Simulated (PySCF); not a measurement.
## A series of single points on W

System: W (Im-3m, 1 atom in the cell).
Method: Kohn-Sham DFT of a periodic cell in Gaussian orbitals, PBE, DZVP-MOLOPT-SR/GTH-PBE, no spin polarisation (PySCF 2.14.0).

The 7 runs differ only in the geometry, by an even scaling of the cell at fixed fractional positions. The structure derives from an entry of the Crystallography Open Database.

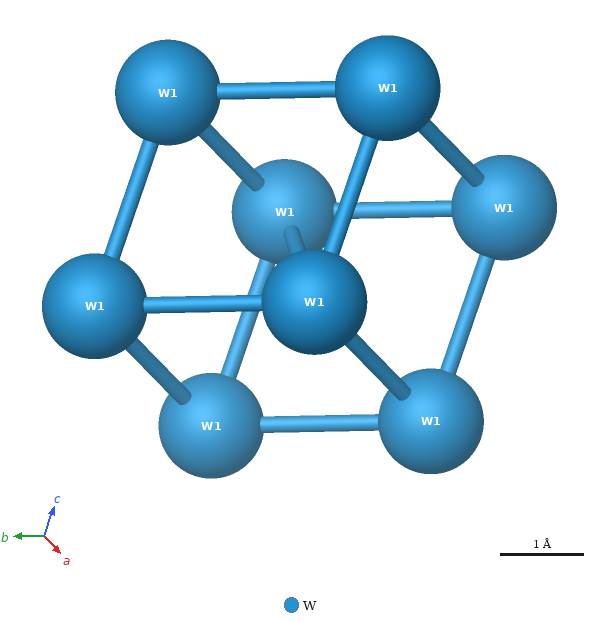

Figure 1. The structure of run 4 (ball-and-stick view of the cell of the calculation, seen at an oblique angle; atoms are numbered from 1 in the order of the input). An atom can appear more than once, as a periodic image.

## Input of run 4
```python
import json
import numpy as np
from pyscf.pbc import gto, scf, dft, df
from pyscf.pbc.tools import pyscf_ase
from ase.io import read

atoms = read('POSCAR')
cell = pyscf_ase.cell_from_ase(atoms)
cell.basis = 'DZVP-MOLOPT-SR-GTH-q14'
cell.pseudo = 'GTH-PBE-q14'
cell.ke_cutoff = 93  # hartree
cell.exp_to_discard = 0.02
cell.precision = 1e-08
cell.max_memory = 5880  # MB
cell.verbose = 4
cell.build()

res = {}
kpts = cell.make_kpts([5, 5, 5])
mf = dft.KRKS(cell, kpts, xc='pbe')
mf = mf.multigrid_numint()
mf = mf.smearing(sigma=0.00183747, method='fermi')  # hartree
mf.conv_tol = 1e-07
mf.max_cycle = 60

atoms.calc = pyscf_ase.PySCF(method=mf)
print('ASE energy = %.8f eV' % atoms.get_potential_energy())
mf = atoms.calc.method_scan
res.update(converged=bool(mf.converged), e_tot=mf.e_tot, nelec=cell.nelectron, nao=cell.nao, mesh=list(map(int, cell.mesh)), a=cell.lattice_vectors().tolist(), coords=cell.atom_coords().tolist(),
           mo_energy=[np.real(x).tolist() for x in mf.mo_energy], mo_occ=[np.real(x).tolist() for x in mf.mo_occ])
res.update(e_free=mf.e_free, e_zero=mf.e_zero)
res.update(kpts=cell.get_scaled_kpts(kpts).tolist())
res['parts'] = {k: float(np.real(v)) for k, v in mf.scf_summary.items() if np.isscalar(v)}
json.dump(res, open('results.json', 'w'))
if not mf.converged:
    raise SystemExit('SCF not converged')

print('levels (eV)')
for i, kp in enumerate(res['kpts'][:40]):
    print('k %7.4f %7.4f %7.4f  ' % tuple(kp), ' '.join('%.3f' % (x * 27.211386) for x in res['mo_energy'][i][:12]))

# Mulliken populations
dm, s = np.asarray(mf.make_rdm1()), np.asarray(mf.get_ovlp())
sites = cell.aoslice_by_atom()[:, 2:]
tot = np.einsum('kij,kji->i', dm, s).real / len(kpts)
res['mulliken'] = [cell.atom_charge(i) - tot[a0:a1].sum() for i, (a0, a1) in enumerate(sites)]
print('Mulliken charges', np.round(res['mulliken'], 5))
res['done'] = True
json.dump(res, open('results.json', 'w'))
```

## File POSCAR of run 4
```
W
1.0
   -1.5823450000      1.5823450000      1.5823450000
    1.5823450000     -1.5823450000      1.5823450000
    1.5823450000      1.5823450000     -1.5823450000
W
1
Direct
    0.0000000000      0.0000000000      0.0000000000
```

Command:
```bash
OMP_NUM_THREADS=4 python -u run.py > log
```

Run 5 differs from it as follows:
```diff
-   -1.5823450000      1.5823450000      1.5823450000
-    1.5823450000     -1.5823450000      1.5823450000
-    1.5823450000      1.5823450000     -1.5823450000
+   -1.5928244114      1.5928244114      1.5928244114
+    1.5928244114     -1.5928244114      1.5928244114
+    1.5928244114      1.5928244114     -1.5928244114
```

## Results, with one run withheld

```tsv
run	volume per atom (Å³)	free energy per atom, from the lowest run given (meV)
1	14.897	82.90
2	15.214	39.86
3	15.531	12.76
4	15.848	0.00
5	16.165	?
6	16.482	11.96
7	16.798	34.22
```

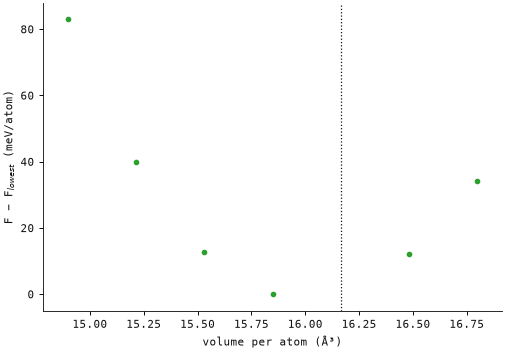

Figure 2. Free energy per atom of the runs given; the dotted line marks run 5.

Estimate the energy of run 5 from the others.

A cubic polynomial in V^(−2/3) (the Birch–Murnaghan form), fitted to the 6 runs given, misses them by at most 0.01 meV per atom. With x = V^(−2/3) − 0.15901 Å⁻², it reads F = 1.8487 + 4341.8 x + 1.4244e+06 x² + 9.7849e+05 x³ (meV per atom). At run 5 it gives 0.15 meV per atom, and the run itself gives 0.16. The fit has its minimum at 16.001 Å³ per atom, where V d²F/dV² gives 313 GPa: the bulk modulus at this level, since symmetry fixes the shape and the positions.

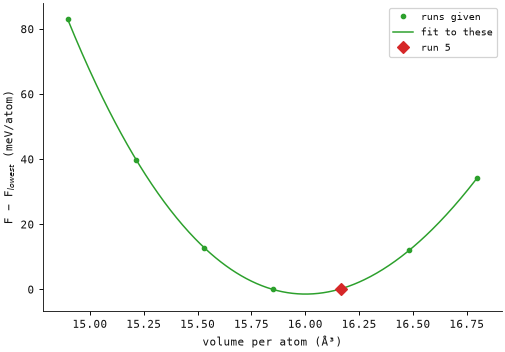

Figure 3. The fit and the withheld run.

## Output, shortened to warnings, some set-up lines, iterations and results (run 5)
```
[...]
cycle= 1 E= -68.1925816120869  delta_E= -0.353  |g|= 4.16  |ddm|= 45.3
cycle= 2 E= -68.2245610712244  delta_E= -0.032  |g|= 2.57  |ddm|= 34.2
cycle= 3 E= -68.2508336534451  delta_E= -0.0263  |g|= 0.0422  |ddm|= 12.8
cycle= 4 E= -68.2508392855017  delta_E= -5.63e-06  |g|= 0.00117  |ddm|= 0.177
cycle= 5 E= -68.2508392916765  delta_E= -6.17e-09  |g|= 6.74e-06  |ddm|= 0.00688
    sigma = 0.00183747  Optimized mu = 0.798021367541  entropy = 0.0551032515242
nelec by numeric integration = 14.000000000000016
    Total E(T) = -68.2508392916747  Free energy = -68.2509405422463  E0 = -68.2508899169605
Extra cycle  E= -68.2508392916747  delta_E= 1.78e-12  |g|= 4.26e-06  |ddm|= 6.32e-05
converged SCF energy = -68.2508392916747
ASE energy = -1857.19993415 eV
levels (eV)
k  0.0000  0.0000  0.0000   -51.943 -16.032 -16.032 -16.032 12.639 20.971 20.971 20.971 24.452 24.452 38.102 38.102
k  0.0000 -0.0000  0.2000   -51.900 -16.467 -16.171 -16.034 14.323 20.037 20.498 22.713 23.705 24.508 38.888 39.974
k  0.0000 -0.0000  0.4000   -51.830 -17.125 -16.389 -16.037 16.016 18.857 21.595 24.354 25.070 26.938 34.341 35.777
k  0.0000 -0.0000  0.6000   -51.830 -17.125 -16.389 -16.037 16.016 18.857 21.595 24.354 25.070 26.938 34.341 35.777
k  0.0000 -0.0000  0.8000   -51.900 -16.467 -16.171 -16.034 14.323 20.037 20.498 22.713 23.705 24.508 38.888 39.974
k  0.0000  0.2000 -0.0000   -51.900 -16.467 -16.171 -16.034 14.323 20.037 20.498 22.713 23.705 24.508 38.888 39.974
k  0.0000  0.2000  0.2000   -51.844 -16.906 -16.364 -16.128 16.571 19.222 19.703 23.534 25.177 26.383 35.962 38.480
k  0.0000  0.2000  0.4000   -51.808 -17.089 -16.594 -16.155 17.167 18.922 20.748 24.153 25.554 30.317 31.306 35.595
k  0.0000  0.2000  0.6000   -51.844 -16.906 -16.364 -16.128 16.571 19.222 19.703 23.534 25.177 26.383 35.962 38.480
k  0.0000  0.2000  0.8000   -51.900 -16.467 -16.171 -16.034 14.323 20.037 20.498 22.713 23.705 24.508 38.888 39.974
k  0.0000  0.4000 -0.0000   -51.830 -17.125 -16.389 -16.037 16.016 18.857 21.595 24.354 25.070 26.938 34.341 35.777
k  0.0000  0.4000  0.2000   -51.808 -17.089 -16.594 -16.155 17.167 18.922 20.748 24.153 25.554 30.317 31.306 35.595
k  0.0000  0.4000  0.4000   -51.808 -17.088 -16.594 -16.155 17.167 18.922 20.748 24.153 25.554 30.317 31.306 35.595
k  0.0000  0.4000  0.6000   -51.830 -17.125 -16.389 -16.037 16.016 18.857 21.595 24.354 25.070 26.938 34.341 35.777
k  0.0000  0.4000  0.8000   -51.844 -16.906 -16.364 -16.128 16.571 19.222 19.703 23.534 25.177 26.383 35.962 38.480
k  0.0000  0.6000 -0.0000   -51.830 -17.125 -16.389 -16.037 16.016 18.857 21.595 24.354 25.070 26.938 34.341 35.777
k  0.0000  0.6000  0.2000   -51.844 -16.906 -16.364 -16.128 16.571 19.222 19.703 23.534 25.177 26.383 35.962 38.480
k  0.0000  0.6000  0.4000   -51.830 -17.125 -16.389 -16.037 16.016 18.857 21.595 24.354 25.070 26.938 34.341 35.777
k  0.0000  0.6000  0.6000   -51.808 -17.088 -16.594 -16.155 17.167 18.922 20.748 24.153 25.554 30.317 31.306 35.595
k  0.0000  0.6000  0.8000   -51.808 -17.089 -16.594 -16.155 17.167 18.922 20.748 24.153 25.554 30.317 31.306 35.595
[...]
```

Notes: Points of doubt noted for this run: coarse mesh. Spin–orbit coupling is left out, which matters for W. The k-point mesh is coarse for a cell of this size, so the results may not be converged.

Run times: 7 timed runs behind this needed 65 s to 1.7 min of wall time each (median 80 s), on 4 threads of AMD EPYC (Zen 3). The hosts were shared, so the times are rough.
